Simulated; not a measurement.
**Hf_i (6-fold void) in HfO2 (P2_1/c), charge +1**

One charge state (+1) of a self-interstitial in HfO2 (P2_1/c), run in a cell of 96 host atoms with 1 Hf put in.

Calculated with an electronic-structure code; plane-wave PAW DFT, r2SCAN; relaxation and single points of a defect supercell at fixed charge in a uniform background.

### Step 1. The structure

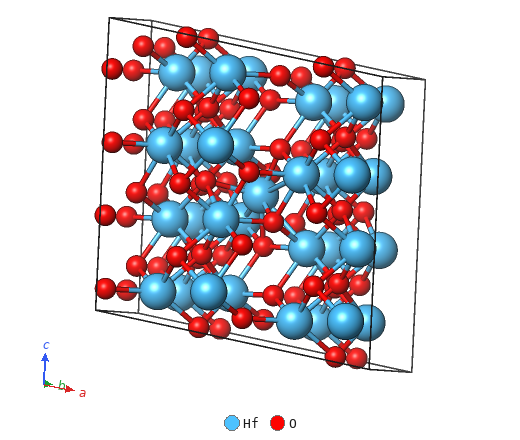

Start, viewed slightly off an axis; hafnium blue, oxygen red. Bonds to atoms that aren't drawn are left out.

The cell holds 97 atoms: 33 Hf and 64 O. Cell: a = 10.229 Å, b = 10.363 Å, c = 10.593 Å, α = 90.0°, β = 99.5°, γ = 90.0°. It derives from HfO2 (space group P2_1/c). Nearest the centre at fractional (0.460, 0.238, 0.001): Hf97 at 0.00 Å, O57 at 1.99 Å, Hf3 at 1.99 Å, O10 at 2.02 Å, O72 at 2.02 Å, O23 at 2.09 Å, O7 at 2.22 Å, Hf61 at 2.59 Å. The cell carries charge +1.

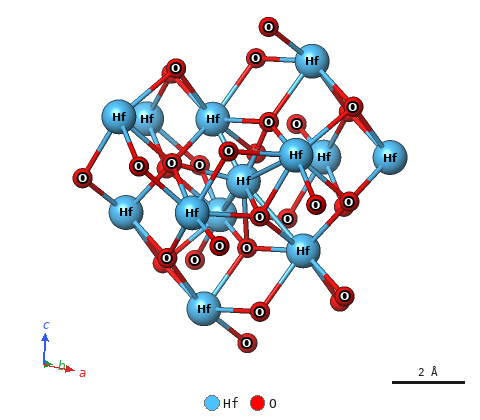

The atoms within 5 Å of the centre.

Screening for the image-charge correction: ε∞ = principal values (4.69, 5.07, 5.10), ε0 = principal values (14.94, 18.84, 20.97), from a response run on this crystal (DFPT, PBEsol) at that run's own cell.

The cell's shortest repeat is 10.2 Å.

The total moment is held at 1 μB.

### Step 2. Geometry, r2SCAN

Each atom starts 0.05 Å or so off its site in a random direction. Forces are taken at one point at (¼, ¼, ¼). The cell holds 1 electron fewer than the neutral one, with a uniform background that keeps it neutral on the whole. The electron count is odd, so at least one spin is unpaired; this run locks the moment at 1 μB.

File qp1_M1.relax/input.yaml:

```yaml
crystal:
  lattice:
    - [5.1147261, 0.0, 0.00439019]
    - [0.0, 5.18131446, 0.0]
    - [-0.87521973, 0.0, 5.22383692]
  atoms:
    - { symbol: Hf, position: [0.27617736, 0.45817268, 0.70826145] }
    - { symbol: Hf, position: [0.72382264, 0.95817268, 0.79173855] }
    - { symbol: Hf, position: [0.72382264, 0.54182732, 0.29173855] }
    - { symbol: Hf, position: [0.27617736, 0.04182732, 0.20826145] }
    - { symbol: O, position: [0.44799702, 0.74237159, 0.97842199] }
    - { symbol: O, position: [0.55200298, 0.24237159, 0.52157801] }
    - { symbol: O, position: [0.55200298, 0.25762841, 0.02157801] }
    - { symbol: O, position: [0.44799702, 0.75762841, 0.47842199] }
    - { symbol: O, position: [0.06994267, 0.3334755, 0.34426316] }
    - { symbol: O, position: [0.93005733, 0.8334755, 0.15573684] }
    - { symbol: O, position: [0.93005733, 0.6665245, 0.65573684] }
    - { symbol: O, position: [0.06994267, 0.1665245, 0.84426316] }
  supercell: [2, 2, 2]
  defects:
    - { interstitial: { symbol: Hf, position: [0.460359, 0.238119, 0.001468] } }
total_charge: 1
basis:
  ecutwfc: 500
  xc_grid: 2
hamiltonian:
  xc: r2scan
  pseudopotentials: { kind: paw, paw: { folder: soft_1 } }
kpoints:
  mp_grid: { grid: [1, 1, 1], shift: [0.25, 0.25, 0.25] }
magnetization:
  spin_polarized: true
  initial_magnetization: 1
  spin_locking: { lock_magnetization: hard }
scf:
  occupations: { method: fixed }
  max_iter: 80
output:
  forces: true
  charged_corrections:
    epsilon: [[5.04, 0.0, 0.14], [0.0, 5.07, 0.0], [0.14, 0.0, 4.75]]
    static_epsilon: [[20.65, 0.0, 1.35], [0.0, 18.84, 0.0], [1.35, 0.0, 15.26]]
relax:
  f_tol: 0.02
  max_steps: 80
  random_displacement: { amplitude: 0.05, seed: 6161 }
checkpoint:
  write: "../qp1_M1.relax.run"
  compress: false
  write_wavefunctions: true
  write_every: 100000
```

Started as:

```
dft run input.yaml --threads 5 --pin off --max-ram 37683MiB --backend cuda --events-out ev --progress --plain --runs-dir out
```

Numbers of over 12 decimals in the logs are rounded to 6 here.

Output:

```text
[... repeated set-up lines and file paths are left out, and long positions are rounded to six places ...]
Warning: This run holds its total moment fixed (magnetization.spin_locking.lock_magnetization: hard) and mixes its density by anderson or broyden (scf.mixing.algorithm, typed or taken by auto). [...]
Engine: dft, x86_64-unknown-linux-gnu
Pseudopotentials: kind: paw
Pseudopotential: Hf, paw, valence charge 26, recommended cutoff 500 eV (meta_gga), soft_1/Hf.paw
Pseudopotential: O, paw, valence charge 6, recommended cutoff 500 eV (meta_gga), soft_1/O.paw
Functional definition: r2SCAN
  parameter k0 = 0.174
  parameter k1 = 0.065
  parameter a1 = 4.9479
  exchange = r2scan_x(k0 = k0, k1 = k1, a1 = a1)
  correlation = r2scan_c
device memory: the entry about to start is reckoned to put 11.6 GiB on a device that reports 78.6 GiB free
GPU FFT provider: cuFFT
GPU libraries: cuBLAS 13.8.2, cuFFT 12.4.0, cuSOLVER 12.3.4
Crystal: 97 atoms, lattice volume = 1107.655 Å³
Basis set: ecut = 500 eV, 28081 PW (Γ), exchange–correlation on 150×160×160 points (8 copies of the dense FFT grid, shifted against one another)
Bands: 746, of which v1, the nominal top of the filled ones, is band 621 counted from 1 (620 counted from 0)
Symmetry: 1 space group operations
k-points: 1
Non-local potential: Hf, projectors of the file, l = 0: 3, l = 1: 2, l = 2: 2, l = 3: 3
Non-local potential: O, projectors of the file, l = 0: 2, l = 1: 2, l = 2: 1
PAW form: soft (Blöchl's): semilocal exchange-correlation on the pseudo side does not see the compensation charge
PAW frozen core: Hf, regenerated for the run's functional (the file was generated under x = pbe(κ = 0.804, μ = 0.219515), c = pbe(β = 0.066725))
PAW frozen core: O, regenerated for the run's functional (the file was generated under x = pbe(κ = 0.804, μ = 0.219515), c = pbe(β = 0.066725))
PAW one-centre angular grid: Hf, 974 points (default); XC on 224 Gauss nodes
PAW one-centre angular grid: O, 302 points (default); XC on 160 Gauss nodes
Initial density: superposition of atomic densities (chi_scale 0.1, normalization cell, long waves kept (reshape's long-wave potential 0.63 eV rms))
Starting moments: Σ|m| = 1 μB on 97 of 97 sites
Initial wavefunctions: pseudopotential atomic-orbital guess
GPU buffer pool allocated for 480000 grid points (all kernels)
GPU transforms: local potential: pruned to the plane-wave sphere, on 75×75×80; band sums: pruned to the plane-wave sphere, on 75×80×80
Functional: x = r2scan, c = r2scan; τ floored in thin density (d = 2e-4 eV/Å³)
SCF iter   1: F=—  HF=-555837.459550 eV  |F-HF|=—  |Δ(HF+E_count)|=         —  Δρ=5.92e-2 (↑5.79e-2 ↓5.92e-2)  dr2=3.54e2  dr2_τ=3.22e0  dr2_m=1.07e-1  M=1.000 μB ∫|m|=1.077 μB  β_m=1.20  ethr=3.10e-3  ⟨swp⟩=4.0  Hψ=6400  notcnv=0  defer=246
preconditioner: auto → Resta (q_TF=auto, 2.780 Å⁻¹)  ε∞=4.6  [insulator: Δε(μ)=0.047 eV  Ē_g=20.016 eV  n_scr=414 (ndim 8)  ℏωp=38.1 eV  f_vac=0.010  ε∞_Penn≈4.6]
spin=Collinear: Resta preconditioning applied to the charge; magnetization (m = ρ↑ − ρ↓) channel mixes plain (no charge-response kernel on spin).
SCF iter   2: F=—  HF=-555807.050398 eV  |F-HF|=—  |Δ(HF+E_count)|=    3.04e1  Δρ=3.35e-2 (↑3.34e-2 ↓3.35e-2)  dr2=4.36e1  dr2_τ=1.97e0  dr2_m=2.13e-1  M=1.000 μB ∫|m|=1.301 μB  β_m=1.20  ethr=3.10e-3  ⟨swp⟩=4.5  Hψ=3257  notcnv=0  defer=245  κ⁻¹=1.0e0(r=1)
SCF iter   3: F=—  HF=-555805.628240 eV  |F-HF|=—  |Δ(HF+E_count)|=    1.42e0  Δρ=2.35e-2 (↑2.34e-2 ↓2.35e-2)  dr2=2.28e1  dr2_τ=2.84e-1  dr2_m=3.71e-3  M=1.000 μB ∫|m|=1.192 μB  β_m=1.20  ethr=3.10e-3  ⟨swp⟩=2.0  Hψ=2510  notcnv=0  defer=246  κ⁻¹=2.1e-2(r=2)
SCF iter   4: F=—  HF=-555803.330432 eV  |F-HF|=—  |Δ(HF+E_count)|=    2.30e0  Δρ=9.63e-3 (↑9.63e-3 ↓9.53e-3)  dr2=3.84e0  dr2_τ=5.65e-2  dr2_m=7.48e-3  M=1.000 μB ∫|m|=1.129 μB  β_m=1.20  ethr=1.84e-3  ⟨swp⟩=3.0  Hψ=2842  notcnv=0  defer=245  κ⁻¹=5.3e-3(r=3)
SCF iter   5: F=—  HF=-555803.182345 eV  |F-HF|=—  |Δ(HF+E_count)|=   1.48e-1  Δρ=5.21e-3 (↑5.14e-3 ↓5.21e-3)  dr2=1.04e0  dr2_τ=1.32e-2  dr2_m=1.41e-3  M=1.000 μB ∫|m|=1.105 μB  β_m=1.20  ethr=3.09e-4  ⟨swp⟩=4.0  Hψ=2502  notcnv=0  defer=247  κ⁻¹=1.3e-3(r=4)
SCF iter   6: F=—  HF=-555803.352135 eV  |F-HF|=—  |Δ(HF+E_count)|=   1.70e-1  Δρ=2.85e-3 (↑2.77e-3 ↓2.85e-3)  dr2=2.65e-1  dr2_τ=3.98e-3  dr2_m=1.91e-3  M=1.000 μB ∫|m|=1.104 μB  β_m=1.20  ethr=8.41e-5  ⟨swp⟩=3.5  Hψ=2906  notcnv=0  defer=247  κ⁻¹=1.5e-4(r=5)
SCF iter   7: F=—  HF=-555803.402254 eV  |F-HF|=—  |Δ(HF+E_count)|=   5.01e-2  Δρ=1.68e-3 (↑1.68e-3 ↓1.64e-3)  dr2=9.28e-2  dr2_τ=1.36e-3  dr2_m=6.43e-4  M=1.000 μB ∫|m|=1.101 μB  β_m=1.20  ethr=2.13e-5  ⟨swp⟩=3.5  Hψ=2500  notcnv=0  defer=247  κ⁻¹=8.5e-5(r=6)
SCF iter   8: F=—  HF=-555803.406929 eV  |F-HF|=—  |Δ(HF+E_count)|=   4.68e-3  Δρ=5.45e-4 (↑5.11e-4 ↓5.45e-4)  dr2=1.57e-2  dr2_τ=1.83e-4  dr2_m=1.52e-4  M=1.000 μB ∫|m|=1.103 μB  β_m=1.20  ethr=7.48e-6  ⟨swp⟩=4.5  Hψ=2502  notcnv=0  defer=247  κ⁻¹=2.3e-5(r=7)
SCF iter   9: F=—  HF=-555803.403937 eV  |F-HF|=—  |Δ(HF+E_count)|=   2.99e-3  Δρ=3.30e-4 (↑3.12e-4 ↓3.30e-4)  dr2=3.67e-3  dr2_τ=8.11e-5  dr2_m=1.76e-5  M=1.000 μB ∫|m|=1.101 μB  β_m=1.20  ethr=1.26e-6  ⟨swp⟩=3.0  Hψ=3705  notcnv=0  defer=247  κ⁻¹=3.2e-6(r=8)
SCF iter  10: F=—  HF=-555803.404430 eV  |F-HF|=—  |Δ(HF+E_count)|=   4.93e-4  Δρ=2.09e-4 (↑2.09e-4 ↓2.07e-4)  dr2=1.20e-3  dr2_τ=2.51e-5  dr2_m=3.71e-6  M=1.000 μB ∫|m|=1.100 μB  β_m=1.20  ethr=2.96e-7  ⟨swp⟩=2.5  Hψ=2738  notcnv=0  defer=247  κ⁻¹=1.5e-5(r=8)
SCF iter  11: F=—  HF=-555803.405674 eV  |F-HF|=—  |Δ(HF+E_count)|=   1.24e-3  Δρ=1.06e-4 (↑1.05e-4 ↓1.06e-4)  dr2=3.03e-4  dr2_τ=5.28e-6  dr2_m=2.40e-6  M=1.000 μB ∫|m|=1.099 μB  β_m=1.20  ethr=9.64e-8  ⟨swp⟩=3.0  Hψ=3679  notcnv=0  defer=247  κ⁻¹=4.3e-6(r=8)
SCF iter  12: F=—  HF=-555803.405745 eV  |F-HF|=—  |Δ(HF+E_count)|=   7.08e-5  Δρ=5.30e-5 (↑5.30e-5 ↓5.23e-5)  dr2=8.80e-5  dr2_τ=1.11e-6  dr2_m=6.14e-7  M=1.000 μB ∫|m|=1.099 μB  β_m=1.20  ethr=2.45e-8  ⟨swp⟩=3.0  Hψ=2695  notcnv=0  defer=247  κ⁻¹=1.2e-5(r=8)
SCF iter  13: F=—  HF=-555803.405745 eV  |F-HF|=—  |Δ(HF+E_count)|=   3.13e-7  Δρ=1.92e-5 (↑1.92e-5 ↓1.85e-5)  dr2=1.13e-5  dr2_τ=2.02e-7  dr2_m=4.41e-7  M=1.000 μB ∫|m|=1.099 μB  β_m=1.20  ethr=7.09e-9  ⟨swp⟩=3.0  Hψ=3112  notcnv=0  defer=247  κ⁻¹=1.5e-5(r=8)
SCF iter  14: F=-555803.405758 eV  HF=-555803.405751 eV  |F-HF|=6.53e-6  |Δ(HF+E_count)|=   5.89e-6  Δρ=1.11e-5 (↑1.11e-5 ↓1.11e-5)  dr2=3.37e-6  dr2_τ=7.02e-8  dr2_m=7.04e-8  M=1.000 μB ∫|m|=1.099 μB  ethr=8.06e-10  ⟨swp⟩=6.0  Hψ=7641  notcnv=0
SCF 1 converged in 14 iterations: F = -555803.405758 eV  dr2 = 3.37e-6
[...]
SCF iter   1: F=—  HF=-555814.299931 eV  |F-HF|=—  |Δ(HF+E_count)|=         —  Δρ=6.64e-5 (↑6.64e-5 ↓6.47e-5)  dr2=1.45e-4  dr2_τ=2.44e-4  dr2_m=7.75e-7  M=1.000 μB ∫|m|=1.122 μB  β_m=1.20  ethr=1.43e-7  ⟨swp⟩=4.0  Hψ=3415  notcnv=0  defer=247
SCF iter   2: F=—  HF=-555814.307446 eV  |F-HF|=—  |Δ(HF+E_count)|=   7.52e-3  Δρ=4.42e-5 (↑4.42e-5 ↓4.41e-5)  dr2=5.89e-5  dr2_τ=7.70e-7  dr2_m=9.18e-9  M=1.000 μB ∫|m|=1.122 μB  β_m=1.20  ethr=1.17e-8  ⟨swp⟩=2.0  Hψ=2841  notcnv=0  defer=240  κ⁻¹=1.0e0(r=1)
SCF iter   3: F=—  HF=-555814.307436 eV  |F-HF|=—  |Δ(HF+E_count)|=   9.99e-6  Δρ=2.22e-5 (↑2.21e-5 ↓2.22e-5)  dr2=1.19e-5  dr2_τ=1.76e-7  dr2_m=1.03e-8  M=1.000 μB ∫|m|=1.122 μB  β_m=1.20  ethr=4.75e-9  ⟨swp⟩=2.0  Hψ=2429  notcnv=0  defer=240  κ⁻¹=7.2e-2(r=2)
SCF iter   4: F=—  HF=-555814.307436 eV  |F-HF|=—  |Δ(HF+E_count)|=   3.42e-7  Δρ=1.01e-5 (↑1.01e-5 ↓1.01e-5)  dr2=1.91e-6  dr2_τ=3.41e-8  dr2_m=2.34e-9  M=1.000 μB ∫|m|=1.122 μB  β_m=1.20  ethr=9.59e-10  ⟨swp⟩=2.5  Hψ=2433  notcnv=0  defer=240  κ⁻¹=1.4e-3(r=3)
SCF iter   5: F=—  HF=-555814.307436 eV  |F-HF|=—  |Δ(HF+E_count)|=   5.40e-7  Δρ=4.74e-6 (↑4.74e-6 ↓4.73e-6)  dr2=5.00e-7  dr2_τ=8.51e-9  dr2_m=1.42e-9  M=1.000 μB ∫|m|=1.122 μB  β_m=1.20  ethr=1.54e-10  ⟨swp⟩=2.0  Hψ=2429  notcnv=0  defer=240  κ⁻¹=3.9e-4(r=4)
SCF iter   6: F=-555814.307436 eV  HF=-555814.307436 eV  |F-HF|=9.78e-9  |Δ(HF+E_count)|=   7.43e-8  Δρ=1.48e-6 (↑1.47e-6 ↓1.48e-6)  dr2=8.01e-8  dr2_τ=1.00e-9  dr2_m=3.68e-10  M=1.000 μB ∫|m|=1.122 μB  ethr=8.06e-12  ⟨swp⟩=3.0  Hψ=5824  notcnv=0
SCF 14 converged in 6 iterations: F = -555814.307436 eV  dr2 = 8.01e-8
relax step  14: F+E_penalty+E_count = -555814.30743644 eV  Δ(F+E_penalty+E_count) = -3.152e-5 eV  max|allowed force component| = 1.233e-2 eV/Å  Δτ_max = 0.0014 Å  (6 SCF iters, accepted)
NSCF: frozen V_eff on 1 k-points
the band table was solved once a step of the walk had ended and its energy, with any forces and stress, was formed, with the checks that follow a solve (6186 applications of the Hamiltonian). They found nothing against the state; [...]
iter 1 solved again at ethr=6.47e-12 eV; its pass at ethr=3.10e-3 eV (dr2=8.03e-8 eV) is discarded
SCF iter   1: F=—  HF=-555814.307436 eV  |F-HF|=—  |Δ(HF+E_count)|=         —  Δρ=1.48e-6 (↑1.47e-6 ↓1.48e-6)  dr2=8.01e-8  dr2_τ=1.00e-9  dr2_m=3.68e-10  M=1.000 μB ∫|m|=1.122 μB  β_m=1.20  ethr=6.47e-12  ⟨swp⟩=2.0  Hψ=5379  notcnv=0
SCF iter   2: F=-555814.307436 eV  HF=-555814.307436 eV  |F-HF|=1.86e-9  |Δ(HF+E_count)|=   2.44e-9  Δρ=1.02e-6 (↑1.02e-6 ↓1.01e-6)  dr2=4.26e-8  dr2_τ=4.97e-10  dr2_m=2.71e-11  M=1.000 μB ∫|m|=1.122 μB  ethr=6.46e-12  ⟨swp⟩=3.0  Hψ=3980  notcnv=0
SCF 15 converged in 2 iterations: F = -555814.307436 eV  dr2 = 4.26e-8
NSCF: frozen V_eff on 1 k-points
the band table was solved once a step of the walk had ended and its energy, with any forces and stress, was formed, with the checks that follow a solve (4539 applications of the Hamiltonian). They found nothing against the state; [...]
SCF converged after 2 iterations
Stability not checked: this state was not tested for a lower state beside it, because the mixer in use, unlike msr1, does not test its closes by its own steps (another_mixer; see scf.mixing.algorithm and scf.lower_state_search)
Magnetization: 1.0000 μB (621.0000 up, 620.0000 down)
Absolute magnetization: 1.1314 μB (∫|ρ↑−ρ↓|, with the PAW one-centre terms)
Spin contamination: 0.0095 ħ² per cell (⟨S²⟩ above its minimum at these occupations)
Per-site moments (μB) at R_I (Å): [(0.000721104, 0.830881), (4.611839218346555e-5, 0.844293), (0.022086, 0.842019), [... 94 left out ...]
Free energy (F): -555814.307436 eV
Harris-Foulkes:  -555814.307436 eV  (|F-HF|=1.86e-9)
Internal energy: -555814.307436 eV  (E = F + TS)
E sigma→0 (E₀):  -555814.307436 eV
Fermi energy:    16.493624 (↑ 16.493624, ↓ 16.469818) eV
--- Per-component energies (eV) ---
  E_band       = -1802.374039
  E_kinetic    = 24296.584889
  E_local      = -242352.803954  (includes V_loc(G=0)·N_el)
  E_nonlocal   = 5327.518760
  E_hartree    = 115510.856988
  E_xc         = -12885.025497
  E_vxc        = -15828.653737  (∫ρ·V_xc dr)
  E_paw        = -265427.841972  (= ΣΔE_a)
  E_vpaw       = -5140.519050  (= ΣTr[D̂ρ^β])
  E_aug_tail   = 0.020220  (compensation charges beyond the density's cutoff)
  E_vtau       = 873.764980  (kinetic-family band-sum trace: ∫τ·v_τ [+ j·A + Jᵃ·Aᵃ] dr)
  E_ewald      = -180292.183924
  E_core_change = 8.567054  (= ΣΔE_core)
  E_smearing   = -0.000000  (= −TS)
  E_closure    = 0.000000  (closes the sum)
  E_deformation_potential = 22.704868  (in the stress; not in F)
  Σ components = -555814.307436   (vs F -555814.307436, Δ=0.00e0)
--- Forces (eV/Å), atoms counted from 1 ---
  atom   1  Hf     0.00056179     0.00075619     0.00460171
  atom   2  Hf    -0.00004812     0.00080474     0.00368451
  atom   3  Hf     0.00451423     0.00254277    -0.00324820
  [... 3 atoms left out ...]
  atom   7  O     -0.00271216    -0.00231153     0.00523542
  [... 2 atoms left out ...]
  atom  10  O      0.00066463     0.00241040     0.00309550
  [... 3 atoms left out ...]
  atom  14  Hf    -0.00032035    -0.00147356    -0.00478457
  [... 2 atoms left out ...]
  atom  17  O     -0.00133329     0.00097542     0.00257241
  [... 5 atoms left out ...]
  atom  23  O      0.00064307    -0.00028047     0.00025665
  [... 33 atoms left out ...]
  atom  57  O      0.00183949    -0.00371440     0.00062126
  [... 3 atoms left out ...]
  atom  61  Hf    -0.00240158     0.00356018    -0.00166518
  [... 10 atoms left out ...]
  atom  72  O     -0.00001032     0.00176159     0.00345706
  [... 24 atoms left out ...]
  atom  97  Hf     0.00023336    -0.01228297    -0.00269949
  max |Σ_I F_I| component: 9.11e-4 eV/Å
--- Charged-cell corrections in eV (Makov–Payne, q = +1.000 e, ε = [[20.650, 0.000, 1.350], [0.000, 18.840, 0.000], [1.350, 0.000, 15.260]]) ---
  F (periodic)     = -555814.307436  (uncorrected; the corrections below are reported, never added to it)
  E_corr1          = +0.108513  (monopole, q²α_M/2ε̄L, of the cell on which ε is isotropic)
  F Makov-Payne    = -555814.198923  (F + E_corr1; no measured alignment; for a localised charge, not one spread in a band: unchecked)
  no potential alignment in this run, which stands beside a crystal: run the host's input off dft write-host-input, and read the two finished runs by dft place-levels (neither reads a slab, a wire or a sheet, whose cell leaves a vacuum)
--- Band table (eV) ---
  k-point 0 ↑: bands = ["-49.0491", "-49.0181", "-49.0132", "-48.9819", [... 738 left out ...] "22.3609", "22.4121", "22.4749", "22.5200"]
  k-point 0 ↓: bands = ["-49.0477", "-49.0179", "-49.0133", "-48.9750", [... 738 left out ...] "22.3794", "22.4278", "22.5007", "22.5408"]
--- Relaxed structure (14 steps of the walk, 13 accepted, 0 SCFs on fresh bases) ---
  F+E_penalty+E_count = -555814.30743644 eV   max|allowed force component| = 1.233e-2 eV/Å
  atoms:
    - { symbol: Hf, position: [0.130700, 0.230040, 0.362668] }
    - { symbol: Hf, position: [0.359244, 0.484570, 0.401759] }
    - { symbol: Hf, position: [0.346018, 0.270741, 0.175958] }
    [... 3 atoms left out ...]
    - { symbol: O, position: [0.279010, 0.116830, 0.022545] }
    [... 2 atoms left out ...]
    - { symbol: O, position: [0.469043, 0.410488, 0.074113] }
    [... 3 atoms left out ...]
    - { symbol: Hf, position: [0.359940, 0.493467, 0.894416] }
    [... 2 atoms left out ...]
    - { symbol: O, position: [0.236822, 0.361228, 0.994594] }
    [... 5 atoms left out ...]
    - { symbol: O, position: [0.477568, 0.355605, 0.819054] }
    [... 33 atoms left out ...]
    - { symbol: O, position: [0.524403, 0.167262, 0.164134] }
    [... 3 atoms left out ...]
    - { symbol: Hf, position: [0.651510, 0.231285, 0.845062] }
    [... 10 atoms left out ...]
    - { symbol: O, position: [0.541969, 0.066990, 0.913016] }
    [... 24 atoms left out ...]
    - { symbol: Hf, position: [0.437032, 0.232681, -0.033416] }
```

Run time: 42 s. Hardware: 1 × NVIDIA H100 80GB HBM3 with 5 threads of AMD EPYC 7R13 (Zen 3), shared host; peak memory 4.3 GiB.

(Continued in part 2 of 2.)

[Logs are printed without paths, hosts, clocks, repeated set-up lines and the standing remarks that a program may print on its own settings, such as how far it seeks lower states.]

[Hosts, paths, dates, database ids (printed as entryN), source tags and the programs' standing remarks are cut or masked in the printed files.]

[A defect's name tells the site on which it was built; relaxed atoms can leave that site.]

[For some hosts the program warned that the k-mesh of the response run may be too coarse for force constants and the static dielectric constant; such warnings are not shown here.]
